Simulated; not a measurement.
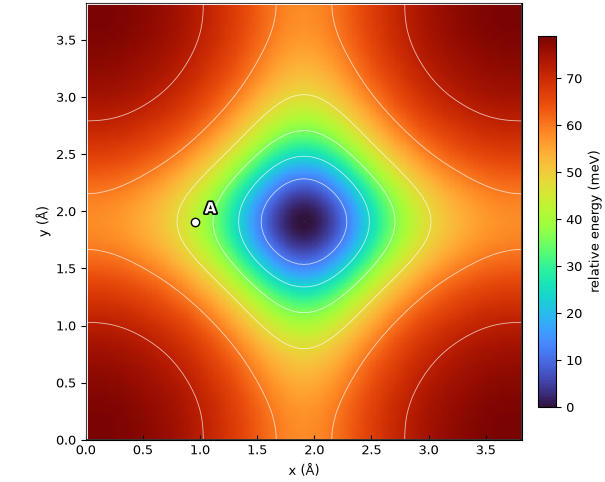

N₂ on a two-dimensional sheet of SnO (4 atoms of substrate and one adsorbate in a 1 × 1 cell). N2 is moved over the surface cell; relaxed at each place: the height of the adsorbate's atoms; substrate rigid; the origin of the map has the adsorbate above Sn4. Places are given modulo a cell vector. The map is drawn in real space over the plane of the surface. The grid has 8 × 8 points; 15 points were computed and 49 follow by symmetry. Energies are in meV, from the lowest grid point. With one adsorbate in each 1 × 1 cell, its nearest image is 3.8 Å away, so neighbouring adsorbates interact. Theory: DFT PBE+D3(BJ), scalar-relativistic, plane waves, PAW. Settings: cutoff 420 eV, k-mesh 7×7×1, gaussian smearing 0.05 eV, no spin polarisation.

Drawn: a smooth colour map with a few white contour lines, the outline of one cell of the plane, the point A. Between grid points the surface is interpolated.

Which way does the force act at A, and how strong is it?

A, at (2/8, 4/8) of the cell vectors, is not a stationary point. The computed force is 0.039 eV/Å in the plane, pointing right in the picture (components 0.039 and 0.000 eV/Å).

The run behind this (6 atoms in its input) took 18 min on one thread of Intel Xeon 6975P-C (Granite Rapids). Command: `dft run input.yaml --threads 1 --pin off --max-ram 3072MiB --backend cpu --events-out ev --progress --plain --runs-dir out`. The host was shared, so the time is rough. The program was a development build.
